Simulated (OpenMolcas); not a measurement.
# Multiconfigurational calculation for Ta³⁺

System: Ta³⁺.
Method: state-averaged CASSCF, active space 2 electrons in the shell 5d, basis ANO-R2, X2C scalar Hamiltonian, spin-orbit coupling by RASSI with atomic mean-field integrals (OpenMolcas).

Input:
```
&GATEWAY
Coord
1

Ta 0.0 0.0 0.0
Basis=ANO-R2
Group=XYZ
NoMove
AngMom=0.0 0.0 0.0
AMFI
&SEWARD
&RASSCF
FileOrb=start.orb
Symmetry=1
Spin=3
nActEl=2 0 0
Inactive=15 19
Ras2=5 0
CIRoot=10 10 1
SDav=10
CIMx=300
Iter=120 100
PrWF=0.3
OrbListing=Nothing
MaxOrb=0
Atom
>>> COPY $Project.JobIph JOB001
&RASSCF
FileOrb=start.orb
Symmetry=1
Spin=1
nActEl=2 0 0
Inactive=15 19
Ras2=5 0
CIRoot=15 15 1
SDav=15
CIMx=300
Iter=120 100
PrWF=0.3
OrbListing=Nothing
MaxOrb=0
Atom
>>> COPY $Project.JobIph JOB002
&RASSI
NrOfJobIphs=2 10 15
1 2 3 4 5 6 7 8 9 10
1 2 3 4 5 6 7 8 9 10 11 12 13 14 15
IphNames
JOB001
JOB002
EJob
SpinOrbit
DIPRint=1.0
SOCoupling=1000.0
Subsets=2
MEES
Property=10
'ANGMOM' 1 'ANGMOM' 2 'ANGMOM' 3 'MLTPL  1' 1 'MLTPL  1' 2 'MLTPL  1' 3
'AMFI' 1 'AMFI' 2 'AMFI' 3 'MLTPL  2' 6
SOProperty=3
'ANGMOM' 1 'ANGMOM' 2 'ANGMOM' 3
```

The file start.orb holds starting orbitals from an earlier step. A driver script formed the levels outside the program, from RASSI's spin-orbit matrix and the active-space energies, averaged over the components of each term or state.

Launched with:
```bash
OMP_NUM_THREADS=1 MOLCAS_MEM=2252 MOLCAS_PROJECT=a pymolcas a.inp > a.log  # once for each step of the input, in one work folder
```

Log (extracts):
```
--- SEWARD ---
Basis set label: TA.ANO-R...8S6P5D3F1G.

      Electronic valence basis set:
      ------------------
      Associated Effective Charge  73.000000 au
      Associated Actual Charge     73.000000 au
      Nuclear Model: Finite nucleus - Gaussian distribution
        Gaussian exponent, Xi/bohr**(-2):  1.49593E+08

      Shell  nPrim  nBasis  Cartesian Spherical Contaminant
         s      25       8        X
         p      20       6        X
         d      15       5                 X
         f      10       3                 X
         g       4       1                 X
                  Relativistic X2C integrals
                  Atomic mean-field integrals
--- RASSCF ---
Wave function specifications:
      -----------------------------

      Number of closed shell electrons          68
      Number of electrons in active shells       2
      Max number of holes in RAS1 space          0
      Max nr of electrons in RAS3 space          0
      Number of inactive orbitals               34
      Number of active orbitals                  5
      Number of secondary orbitals              42
      Spin quantum number                      1.0
      State symmetry                             1
Orbital specifications:
      -----------------------

      Symmetry species                           1   2
                                                ag  au
      Frozen orbitals                            0   0
      Inactive orbitals                         15  19
      Active orbitals                            5   0
      RAS1 orbitals                              0   0
      RAS2 orbitals                              5   0
      RAS3 orbitals                              0   0
      Secondary orbitals                        22  20
      Deleted orbitals                           0   0
      Number of basis functions                 42  39
      Number of CSFs                            10
      Number of root(s) required                10
      Iter CI   SX   CI       RASSCF       Energy    max ROT     max BLB   max BLB  Level Ln srch  Step   QN
          iter iter root      energy       change     param      element    value   shift minimum  type update
 Nr of preliminary CI iterations:   1
      Total energies have been shifted. Add               -15000.00 au
        1   1    8    0  -598.51307605    0.00E+00   1.98E-01*  17  20 2  1.40E-01*  0.00   0.00    SX    NO
        2   1    8    0  -598.56766284   -5.46E-02*  4.33E-02   14  37 2  1.18E-01*  0.00   0.00    SX    NO
        3   1   10    0  -598.56685276    8.10E-04*  2.98E-02   12  35 2 -1.39E-01*  0.00   0.00    SX    NO
        4   1   10    0  -598.56551788    1.33E-03*  2.48E-02   14  37 2  1.50E-01*  0.00   0.00    SX    NO
        5   1   10    0  -598.56342674    2.09E-03*  1.54E-02   14  37 2 -1.60E-01*  0.00   0.48    SX   YES
        6   1    8    0  -598.57808380   -1.47E-02*  3.21E-03   13  36 2  4.77E-02*  0.00   0.77    QN   YES
        7   1    5    0  -598.57944921   -1.37E-03* -1.82E-04   11  34 2  3.71E-04*  0.00   1.00    QN   YES
        8   1    5    0  -598.57944952   -3.02E-07* -6.53E-05   15  23 1 -6.33E-05   0.00   1.05    QN   YES
        9   1    4    0  -598.57944953   -1.09E-08* -1.38E-05   14  20 1 -7.59E-06   0.00   0.86    QN   YES
       10   1    3    0  -598.57944953   -3.64E-10  -3.43E-07    9  23 1  1.17E-06   0.00   1.01    QN   YES
      Convergence after 10 iterations
       11   1    3    0  -598.57944953   -2.18E-11  -3.43E-07    1  23 1  1.25E-07   0.00   1.01    QN   YES
      Natural orbitals and occupation numbers for root  1
      sym 1:   0.221962  -0.000000   0.778038   0.778038   0.221962
      Natural orbitals and occupation numbers for root  2
      sym 1:   0.022298   0.022298   0.977702  -0.000000   0.977702
      Natural orbitals and occupation numbers for root  3
      sym 1:  -0.000000   0.825070   0.174930   0.825070   0.174930
::    RASSCF root number  1 Total energy: -15598.59416458
::    RASSCF root number  2 Total energy: -15598.59416458
::    RASSCF root number  3 Total energy: -15598.59416458
::    RASSCF root number  4 Total energy: -15598.59416458
::    RASSCF root number  5 Total energy: -15598.59416458
::    RASSCF root number  6 Total energy: -15598.59416458
::    RASSCF root number  7 Total energy: -15598.59416458
::    RASSCF root number  8 Total energy: -15598.54511441
::    RASSCF root number  9 Total energy: -15598.54511441
::    RASSCF root number 10 Total energy: -15598.54511441
--- RASSCF ---
Wave function specifications:
      -----------------------------

      Number of closed shell electrons          68
      Number of electrons in active shells       2
      Max number of holes in RAS1 space          0
      Max nr of electrons in RAS3 space          0
      Number of inactive orbitals               34
      Number of active orbitals                  5
      Number of secondary orbitals              42
      Spin quantum number                      0.0
      State symmetry                             1
Orbital specifications:
      -----------------------

      Symmetry species                           1   2
                                                ag  au
      Frozen orbitals                            0   0
      Inactive orbitals                         15  19
      Active orbitals                            5   0
      RAS1 orbitals                              0   0
      RAS2 orbitals                              5   0
      RAS3 orbitals                              0   0
      Secondary orbitals                        22  20
      Deleted orbitals                           0   0
      Number of basis functions                 42  39
      Number of CSFs                            15
      Number of root(s) required                15
      Iter CI   SX   CI       RASSCF       Energy    max ROT     max BLB   max BLB  Level Ln srch  Step   QN
          iter iter root      energy       change     param      element    value   shift minimum  type update
 Nr of preliminary CI iterations:   1
      Total energies have been shifted. Add               -15000.00 au
        1   1    5    0  -598.52954670    0.00E+00  -1.17E-02   18  26 1 -2.77E-03*  0.00   0.00    SX    NO
        2   1    6    0  -598.52977075   -2.24E-04*  3.07E-03   19  25 2 -2.97E-03*  0.00   0.00    SX    NO
        3   1    6    0  -598.52978536   -1.46E-05*  1.22E-03   12  37 2  2.75E-03*  0.00   0.00    SX    NO
        4   1    6    0  -598.52978549   -1.24E-07*  6.52E-04   12  37 2 -3.22E-03*  0.00   0.00    SX    NO
        5   1    6    0  -598.52978437    1.12E-06*  3.66E-04   12  37 2  3.54E-03*  0.00   0.48    SX   YES
        6   1    6    0  -598.52979153   -7.16E-06*  8.84E-05   12  37 2 -1.60E-03*  0.00   0.69    QN   YES
        7   1    4    0  -598.52979333   -1.80E-06*  7.11E-06   19  25 2 -3.45E-06   0.00   1.00    QN   YES
        8   1    4    0  -598.52979333   -8.55E-11   1.58E-06    9  23 1 -9.98E-07   0.00   0.76    QN   YES
      Convergence after  8 iterations
        9   1    4    0  -598.52979333    1.09E-11   1.58E-06   15  21 1  9.31E-09   0.00   0.76    QN   YES
      Natural orbitals and occupation numbers for root  1
      sym 1:   0.000002   0.571429   0.427588   0.429553   0.571429
      Natural orbitals and occupation numbers for root  2
      sym 1:   0.447655   0.000891   0.408597   0.571429   0.571429
      Natural orbitals and occupation numbers for root  3
      sym 1:   0.326619   0.020375   0.571429   0.510149   0.571429
::    RASSCF root number  1 Total energy: -15598.55143479
::    RASSCF root number  2 Total energy: -15598.55143479
::    RASSCF root number  3 Total energy: -15598.55143479
::    RASSCF root number  4 Total energy: -15598.55143479
::    RASSCF root number  5 Total energy: -15598.55143479
::    RASSCF root number  6 Total energy: -15598.52874881
::    RASSCF root number  7 Total energy: -15598.52874881
::    RASSCF root number  8 Total energy: -15598.52874881
::    RASSCF root number  9 Total energy: -15598.52874881
::    RASSCF root number 10 Total energy: -15598.52874881
::    RASSCF root number 11 Total energy: -15598.52874881
::    RASSCF root number 12 Total energy: -15598.52874881
::    RASSCF root number 13 Total energy: -15598.52874881
::    RASSCF root number 14 Total energy: -15598.52874881
::    RASSCF root number 15 Total energy: -15598.43098675
--- RASSI ---
SPIN-FREE ENERGIES:
  (Shifted by EMIN (a.u.) =     -15598.5941645751)

 SF State       Relative EMIN(au)   Rel lowest level(eV)    D:o, cm**(-1)      L_eff

     1             0.0000000000        0.0000000000              0.0000         3.0
     2             0.0000000000        0.0000000000              0.0000         3.0
     3             0.0000000000        0.0000000000              0.0000         3.0
     4             0.0000000000        0.0000000000              0.0000         3.0
     5             0.0000000000        0.0000000000              0.0000         3.0
     6             0.0000000000        0.0000000000              0.0000         3.0
     7             0.0000000000        0.0000000000              0.0000         3.0
    11             0.0427297882        1.1627367710           9378.1045         2.0
    12             0.0427297882        1.1627367710           9378.1045         2.0
    13             0.0427297882        1.1627367710           9378.1045         2.0
    14             0.0427297882        1.1627367710           9378.1045         2.0
    15             0.0427297882        1.1627367710           9378.1045         2.0
    10             0.0490501621        1.3347229077          10765.2663         1.0
     8             0.0490501621        1.3347229077          10765.2663         1.0
     9             0.0490501621        1.3347229077          10765.2663         1.0
    16             0.0654157659        1.7800536714          14357.1011         4.0
    17             0.0654157659        1.7800536714          14357.1011         4.0
    18             0.0654157659        1.7800536714          14357.1011         4.0
    19             0.0654157659        1.7800536714          14357.1011         4.0
    20             0.0654157659        1.7800536714          14357.1011         4.0
    21             0.0654157659        1.7800536714          14357.1011         4.0
    22             0.0654157659        1.7800536714          14357.1011         4.0
    23             0.0654157659        1.7800536714          14357.1011         4.0
    24             0.0654157659        1.7800536714          14357.1011         4.0
    25             0.1631778296        4.4402949484          35813.3940         0.0
     Dipole printing threshold changed to   1.00000000E+00
Eigenvalues of complex Hamiltonian:
   -----------------------------------
  (Shifted by EMIN (a.u.) =     -15598.5941645751)

 SO State       Relative EMIN(au)   Rel lowest level(eV)    D:o, cm**(-1)     J-value

     1            -0.0270870251        0.0000000000              0.0000         1.5
     2            -0.0270870251        0.0000000000              0.0000         1.6
     3            -0.0270870251        0.0000000000              0.0000         1.2
     4            -0.0270870251        0.0000000000              0.0000         1.8
     5            -0.0270870251        0.0000000000              0.0000         1.8
     6            -0.0056428081        0.5835268719           4706.4616         2.6
     7            -0.0056428081        0.5835268719           4706.4616         2.1
     8            -0.0056428081        0.5835268719           4706.4616         2.5
     9            -0.0056428081        0.5835268719           4706.4616         2.5
    10            -0.0056428081        0.5835268719           4706.4616         1.6
    11            -0.0056428081        0.5835268719           4706.4616         2.6
    12            -0.0056428081        0.5835268719           4706.4616         2.4
    13             0.0144687821        1.1307911203           9120.4455         3.1
    14             0.0144687821        1.1307911203           9120.4455         3.1
    15             0.0144687821        1.1307911203           9120.4455         2.4
    16             0.0144687821        1.1307911203           9120.4455         3.2
    17             0.0144687821        1.1307911203           9120.4455         3.5
    18             0.0144687821        1.1307911203           9120.4455         3.4
    19             0.0144687821        1.1307911203           9120.4455         2.9
    20             0.0144687821        1.1307911203           9120.4455         3.5
    21             0.0144687821        1.1307911203           9120.4455         3.5
    22             0.0320314991        1.6086969954          12975.0163         0.0
    23             0.0347677730        1.6831548008          13575.5590         1.3
    24             0.0347677730        1.6831548008          13575.5590         1.7
    25             0.0347677730        1.6831548008          13575.5590         1.7
    26             0.0347677730        1.6831548008          13575.5590         1.1
    27             0.0347677730        1.6831548008          13575.5590         1.9
    28             0.0434073541        1.9182497796          15471.7279         1.0
    29             0.0434073541        1.9182497796          15471.7279         0.6
    30             0.0434073541        1.9182497796          15471.7279         0.6
    31             0.0671707783        2.5648854936          20687.1966         1.0
    32             0.0671707783        2.5648854936          20687.1966         1.6
    33             0.0671707783        2.5648854936          20687.1966         1.7
    34             0.0671707783        2.5648854936          20687.1966         1.8
    35             0.0671707783        2.5648854936          20687.1966         1.6
    36             0.0678754079        2.5840594435          20841.8450         3.2
    37             0.0678754079        2.5840594435          20841.8450         3.4
    38             0.0678754079        2.5840594435          20841.8450         2.8
    39             0.0678754079        2.5840594435          20841.8450         2.8
    40             0.0678754079        2.5840594435          20841.8450         3.6
    41             0.0678754079        2.5840594435          20841.8450         3.4
Weights of the five most important spin-orbit-free states for each spin-orbit state.

 SO State  Total energy (au)           Spin-free states, spin, and weights
 -------------------------------------------------------------------------------------------------------
    1        -0.027087       6 1.0  0.2310    5 1.0  0.2063    4 1.0  0.1898    7 1.0  0.1172    1 1.0  0.0718
    2        -0.027087       7 1.0  0.2262    3 1.0  0.2071    2 1.0  0.1611    1 1.0  0.1424    4 1.0  0.0725
    3        -0.027087       3 1.0  0.2332    6 1.0  0.2067    2 1.0  0.1978    7 1.0  0.0927    1 1.0  0.0873
    4        -0.027087       5 1.0  0.1827    4 1.0  0.1720    1 1.0  0.1691    7 1.0  0.1328    3 1.0  0.1151
    5        -0.027087       2 1.0  0.2022    1 1.0  0.1966    4 1.0  0.1884    5 1.0  0.1399    7 1.0  0.0984
    6        -0.005643       7 1.0  0.3836    1 1.0  0.2432    5 1.0  0.1160    4 1.0  0.0969    3 1.0  0.0780
    7        -0.005643       5 1.0  0.3091    7 1.0  0.2163    4 1.0  0.1871    3 1.0  0.1095    6 1.0  0.0772
    8        -0.005643       2 1.0  0.2777    5 1.0  0.1801    3 1.0  0.1622    4 1.0  0.1563    1 1.0  0.1073
    9        -0.005643       3 1.0  0.2418    4 1.0  0.2265    7 1.0  0.2058    6 1.0  0.1474    1 1.0  0.0883
   10        -0.005643       6 1.0  0.5048    2 1.0  0.1576    5 1.0  0.1097    3 1.0  0.0831    4 1.0  0.0707
   11        -0.005643       1 1.0  0.4234    3 1.0  0.1988    2 1.0  0.1429    5 1.0  0.1276    6 1.0  0.0481
   12        -0.005643       2 1.0  0.3139    4 1.0  0.2411    6 1.0  0.1311    3 1.0  0.1266    5 1.0  0.0969
```

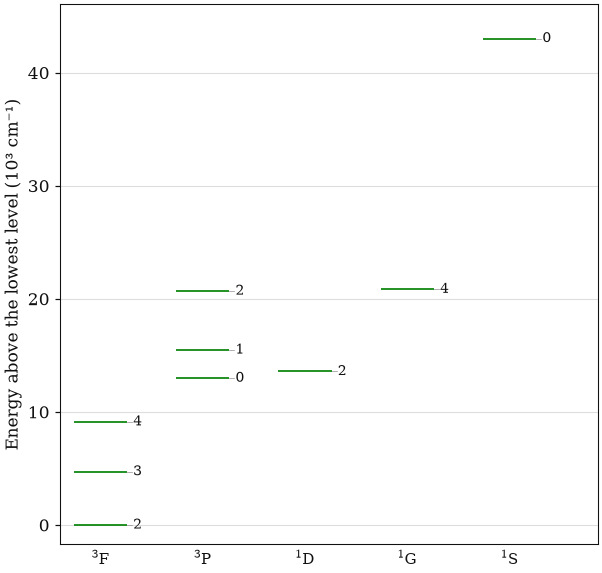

Fig. 1: Level diagram of Ta³⁺ (tantalum, Z = 73). The lowest level is 5d² ³F₂. The first excited level, 5d² ³F₃, lies at 4,710 cm⁻¹. The ground term spreads over 9,120 cm⁻¹ in the order J = 2, 3, 4, a normal multiplet. All levels drawn have even parity, so no electric dipole line joins them. The leading LS term holds 88 % of a level on average, 93 % of the ground level. The ground level has g = 0.689. Spin-orbit coupling puts the ground level 5,940 cm⁻¹ below the lowest spin-free term.

```tsv
Configuration	Level	E (cm⁻¹)	LS purity (%)
5d²	³F₂	0	93
5d²	³F₃	4,706	100
5d²	³F₄	9,120	95
5d²	³P₀	12,980	96
5d²	¹D₂	13,580	57
5d²	³P₁	15,470	100
5d²	³P₂	20,690	62
5d²	¹G₄	20,840	95
5d²	¹S₀	43,020	96
```

Key numbers:

- outcome: converged
- lowest level: 5d² ³F₂
- first excited level: 5d² ³F₃, 4,706 cm⁻¹
- energy of the lowest spin-free term: −15598.59416 hartree
- energy of the lowest spin-orbit level: −15598.62125 hartree
- largest spread among components of a term: 0.0 cm⁻¹
- hardware: 1 thread of Intel Xeon (Granite Rapids), 192 GiB of memory available, shared host
- wall time: 4.5 s

Notes:

Without dynamic correlation the splittings between terms come out too large, often by 20 to 50 %. Caveats: only configurations of the active space are included.
